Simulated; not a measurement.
# Bands of SnS₂ along high-symmetry lines

A single layer of SnS₂ with a square cell, 3.1 Å from its lowest to its highest nuclei, with a = 3.784 Å in the plane. These bands were computed with PBE (a plane-wave cutoff of 420 eV and 6 × 6 × 1 k-points). Zero is the top of the valence band.

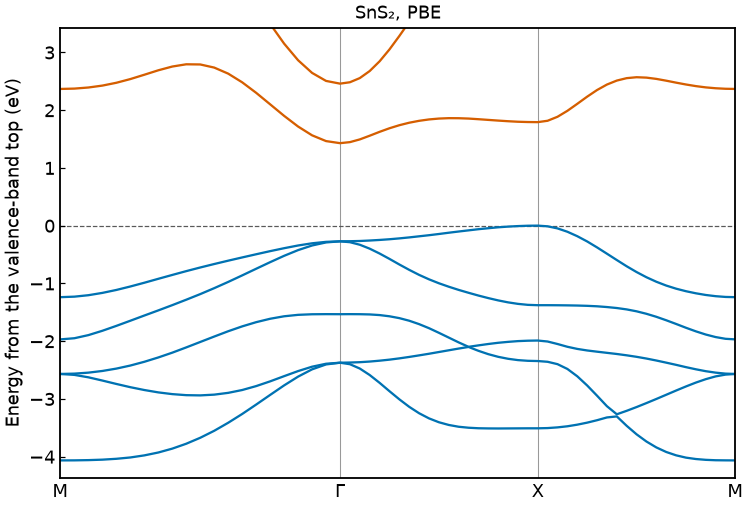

## Questions

1. Where on the path does the valence band peak?
2. Where does the lowest empty state lie?
3. Is the gap on this path direct, and how large is it?

## Answers

1. At X.
2. At Γ.
3. Indirect, 1.43 eV; the smallest vertical gap is 1.70 eV.

Gaps from PBE tend to fall short of measured ones, often by a third or more. Spin–orbit coupling is left out.

Measured cost: 3.8 s on 4 threads of Arm Neoverse V2, shared host (SCF and bands, PBE, SnS2, 3 atoms, k-mesh 6×6×1, cutoff 420 eV).
